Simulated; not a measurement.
# One shape, several levels: H2S (hydrogen sulfide)

Wanted: a comparison of 6 runs (B2PLYP/3-21G, revPBE/3-21G, wB97M-V/3-21G, CCSDTQ/3-21G, CCSD(T)/6-31G*, FCI/3-21G) of H2S (hydrogen sulfide). 

The calculation is run with an electronic-structure code.

56 further runs of the same task are left out: 2 that didn't finish, 54 set aside as unsound or not needed.

**What is known from experiment.**

For the gas, Raman spectroscopy puts the symmetric stretch ν₁ at 2602 cm⁻¹ at room temperature, in a natural fluid inclusion that also holds CH₄, CO₂ and N₂ [3]. Infrared absorption of H₂S diluted in SF₆ has its characteristic peak at 2625 cm⁻¹ [2]. The first is assigned to ν₁ but lies roughly 10 cm⁻¹ below the value of the isolated molecule, as expected for a dense gas mixture. The second is a maximum within the rotational structure, not a band origin, and does not separate the symmetric from the antisymmetric stretch.

In ice at 10 K, H₂S formed from SO₂ and H atoms absorbs at 2559 cm⁻¹ [1]. A small band at 1860 cm⁻¹ in the deuterium experiment is assigned to the D–S stretch of solid D₂S [1]. Both belong to molecules with neighbours, which lower the stretching frequency, so the gas values suit a free-molecule calculation better. Harmonic S–H frequencies should be expected roughly 4% above the measured fundamentals.

Photofragment excitation of jet-cooled H₂S in argon gives a single rovibronic line, 0₀₀–1₁₀ (upper–lower), at 71877.7 cm⁻¹, and a feature dominated by 1₁₀–0₀₀ at 71916.5 cm⁻¹ [4]. The rotationless band origin lies between them. These lines test energy differences between specific levels, not a vertical excitation energy.

Sources

[1] "Chemical pathways of SO2 with hydrogen atoms on interstellar ice analogues" (2024, arXiv:2411.09129)
[2] "Electrochemical and Infrared Absorption Spectroscopy Detection of SF6 Decomposition Products" (2017, doi:10.3390/s17112627)
[3] "Phase transitions in natural C-O-H-N-S fluid inclusions - implications for gas mixtures and the behavior of solid H2S at low temperatures" (2021, doi:10.1038/s41467-021-27269-6)
[4] "Rotational and nuclear-spin level dependent photodissociation dynamics of H2S" (2021, doi:10.1038/s41467-021-24782-6)

The runs below aren't set against these values.

### Step 1. The system as given

H2S has 3 atoms, charge 0, and is taken as a singlet. As SMILES, `S`. The H3–S1 distance was set to 2.682 Å, away from the relaxed value. At this shape a bond of the SMILES string is far longer than usual.

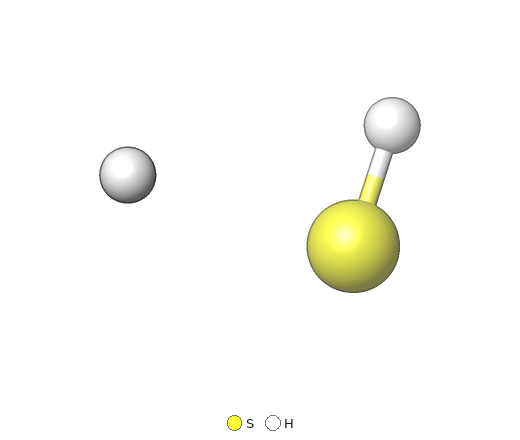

Viewed from a chosen angle; sulfur yellow, hydrogen white.

### Step 2. The energy at B2PLYP/3-21G (run 1)

The input, input.yaml:

```yaml
crystal:
  periodic: [false, false, false]
  atoms:
    - {symbol: S, position_ang: [1.584373, 0.155889, 0.894084]}
    - {symbol: H, position_ang: [1.186773, 1.434189, 0.812584]}
    - {symbol: H, position_ang: [-0.593400, -0.717100, -0.406300]}
basis:
  gaussian:
    orbitals: 3-21G.json
hamiltonian:
  xc: {name: B2PLYP}
correlation:
  frozen_orbitals: {H: 0, S: 5}
accuracy: high
```

The basis set 3-21G is read from a file made from the Basis Set Exchange's data (not shown).

Command:

```bash
dft run input.yaml --threads 1 --pin off --max-ram 2610MiB --events-out events.jsonl --progress --plain --runs-dir runs
```

Standard output:

```text
Warning: RAYON_NUM_THREADS=1 ignored (pool sized by the plan → 1); use --threads N
Functional definition: B2PLYP
  name "B2PLYP"
  parameter a = 0.53
  parameter c = 0.27
  exchange = (1 - a)*b88_x + a*exact_x
  correlation = (1 - c)*lyp_c + c*(mp2_os + mp2_ss)
309 factors; integrals over basis functions are off by at most 4.3e-9 eV
mean field evaluation 1: about -10801.1580 eV, gradient 2.1e1 eV
mean field evaluation 2: about -10801.1550 eV, gradient 2.1e1 eV
mean field evaluation 4: about -10804.1491 eV, gradient 3.7e0 eV
mean field evaluation 8: about -10804.1991 eV, gradient 8.5e-2 eV
mean field evaluation 16: about -10804.1992 eV, gradient 5.5e-7 eV
mean field -10804.19917675 eV, -397.0469963962 hartree, gradient 5.1e-8 eV, S^2 0.000000; 0 other end points of the search recorded, 0 dependent functions left out; unrestricted orbitals would lower it
5 core orbitals not correlated: weight in the atoms' cores, before any rotation towards them, 1.000 or more for the frozen orbitals, at most 0.000 for the correlated occupied ones
reference -10804.19919294 eV, -397.0469969915 hartree; 4, 4 occupied and 8, 8 virtual orbitals, 309 factors
second order -3.92643460 eV of doubles, -0.00000000 eV of singles
Total energy: -10805.25933029 eV, -397.0859563202 hartree
```

It took 0.77 s on 1 thread of Arm Neoverse V1, shared host.

### Step 3. A single-point energy at revPBE/3-21G (run 2)

The input, molecule.yaml:

```yaml
crystal:
  periodic: [false, false, false]
  atoms:
    - symbol: S
      position_ang: [1.584373, 0.155889, 0.894084]
    - symbol: H
      position_ang: [1.186773, 1.434189, 0.812584]
    - symbol: H
      position_ang: [-0.593400, -0.717100, -0.406300]
basis:
  gaussian:
    orbitals: 3-21G.json
hamiltonian:
  xc: {name: revPBE}
accuracy: high
```

The basis set 3-21G is read from a file made from the Basis Set Exchange's data (not shown).

Command:

```bash
dft run molecule.yaml --threads 1 --pin off --max-ram 2610MiB --events-out events.jsonl --progress --plain --runs-dir runs
```

Standard output:

```text
Warning: RAYON_NUM_THREADS=1 ignored (pool sized by the plan → 1); use --threads N
Functional definition: revPBE
  name "revPBE"
  parameter kappa = 1.245
  parameter beta = 0.06672455060314922
  exchange = pbe_x(kappa = kappa, mu = beta*pi^2/3)
  correlation = pbe_c(beta = beta)
309 factors; integrals over basis functions are off by at most 4.3e-9 eV
mean field evaluation 1: about -10804.5130 eV, gradient 2.4e1 eV
mean field evaluation 2: about -10790.2934 eV, gradient 4.9e1 eV
mean field evaluation 4: about -10807.6655 eV, gradient 7.4e0 eV
mean field evaluation 8: about -10808.0404 eV, gradient 3.0e-1 eV
mean field evaluation 16: about -10808.0329 eV, gradient 2.8e-5 eV
mean field -10808.03289452 eV, -397.1878829259 hartree, gradient 3.7e-8 eV, S^2 0.000000; 0 other end points of the search recorded, 0 dependent functions left out
reference -10808.03289664 eV, -397.1878830038 hartree; 9, 9 occupied and 8, 8 virtual orbitals, 309 factors
Total energy: -10808.03289664 eV, -397.1878830038 hartree
```

It took 0.55 s on 1 thread of Arm Neoverse V1, shared host.

### Step 4. A single-point energy at wB97M-V/3-21G (run 3)

The input, in.yaml:

```yaml
crystal:
  periodic: [false, false, false]
  atoms:
    - {symbol: S, position_ang: [1.584373, 0.155889, 0.894084]}
    - {symbol: H, position_ang: [1.186773, 1.434189, 0.812584]}
    - {symbol: H, position_ang: [-0.593400, -0.717100, -0.406300]}
basis:
  gaussian:
    orbitals: 3-21G.json
hamiltonian:
  xc: {name: wB97M-V}
accuracy: high
```

The basis set 3-21G is read from a file made from the Basis Set Exchange's data (not shown).

Command:

```bash
dft run in.yaml --threads 1 --pin off --max-ram 2610MiB --events-out events.jsonl --progress --plain --runs-dir runs
```

Standard output (excerpt; [...] marks lines left out):

```text
Warning: RAYON_NUM_THREADS=1 ignored (pool sized by the plan → 1); use --threads N
Functional definition: wB97M-V
  name "wB97M-V"
[...]
  gx(w, u) = 1 - cx + cx01*u + cx10*w
  gss(w, u) = css00 + css04*u^4 + css10*w + css20*w^2 + css43*w^4*u^3
  gos(w, u) = cos00 + cos10*w + (cos20 + cos21*u)*w^2 + (cos60 + cos61*u)*w^6
[...]
      + integral(e_c_pw_mod_opposite_spin*gos(b97_w_opposite, b97_u_opposite)) + vv10(b, c)
309 factors; integrals over basis functions are off by at most 4.3e-9 eV
126 factors; integrals over basis functions are off by at most 1.7e-9 eV
[...]
mean field -10808.60192399 eV, -397.2087943730 hartree, gradient 1.4e-8 eV, S^2 0.000000; 0 other end points of the search recorded, 0 dependent functions left out
reference -10808.60192628 eV, -397.2087944571 hartree; 9, 9 occupied and 8, 8 virtual orbitals, 309 factors
Total energy: -10808.60192628 eV, -397.2087944571 hartree
```

Run time: 6.6 s. Hardware: 1 thread of Arm Neoverse V1, shared host; peak memory 0.18 GiB.

Runs 4 to 5 aren't shown in full; the table further down has their settings and results.

### Step 5. The energy at FCI/3-21G (run 6)

in.yaml: that of step 4 with these lines changed.

```diff
@@ -7,6 +7,4 @@
 basis:
-  gaussian:
-    orbitals: 3-21G.json
-hamiltonian:
-  xc: {name: wB97M-V}
+  gaussian: {orbitals: 3-21G.json}
+correlation: {method: fci, frozen_orbitals: {H: 0, S: 5}}
 accuracy: high
```

The basis set 3-21G is read from a file made from the Basis Set Exchange's data (not shown).

Command:

```bash
dft run in.yaml --threads 1 --pin off --max-ram 2610MiB --events-out events.jsonl --progress --plain --runs-dir runs
```

Standard output (excerpt; [...] marks lines left out):

```text
Warning: RAYON_NUM_THREADS=1 ignored (pool sized by the plan → 1); use --threads N
Functional definition: HF
  name "HF"
[...]
309 factors; integrals over basis functions are off by at most 4.3e-9 eV
[...]
mean field -10790.13565040 eV, -396.5301713355 hartree, gradient 1.4e-8 eV, S^2 0.000000; 0 other end points of the search recorded, 0 dependent functions left out; unrestricted orbitals would lower it
[...]
unrestricted determinant -10792.52716877 eV, -396.6180580148 hartree, S^2 0.9338
5 core orbitals not correlated: weight in the atoms' cores, before any rotation towards them, 1.000 or more for the frozen orbitals, at most 0.000 for the correlated occupied ones
reference -10790.13565040 eV, -396.5301713355 hartree; 4, 4 occupied and 8, 8 virtual orbitals, 309 factors
state -10794.25306613 eV, -396.6814835728 hartree
Total energy: -10794.25306613 eV, -396.6814835728 hartree
```

Run time: 0.89 s. Hardware: 1 thread of Arm Neoverse V1, shared host.

### Step 6. The series

```
run                                 level  frozen core orbitals  energy (Eh)  wall time
  1                          B2PLYP/3-21G                     5  -397.085956     0.77 s
  2                          revPBE/3-21G                     –  -397.187883     0.55 s
  3                         wB97M-V/3-21G                     –  -397.208794      6.6 s
  4                          CCSDTQ/3-21G                     5  -396.681467      2.7 s
  5  CCSD(T)/6-31G* (spherical functions)                     5  -398.693691     0.32 s
  6                             FCI/3-21G                     5  -396.681484     0.89 s
```

### Step 7. What came out

| quantity | value |
| --- | --- |
| run 6: total energy | -396.68148 Eh |
| run 6: correlation energy (5 core orbitals frozen) | -151.3 mEh |

What this shows: Against full CI in this basis: CCSDTQ +0.0 mEh. Totals of different functionals can't be ranked against each other. In runs 1, 4, 5 the log says that unrestricted orbitals would lower the reference, so the values rest on an unstable closed-shell determinant (other closed-shell runs at this shape may share the fault). In runs 1, 2, 3, 5 a closed-shell determinant meets a far-stretched bond, which it describes badly. All runs together took 12 s, the longest 6.6 s.
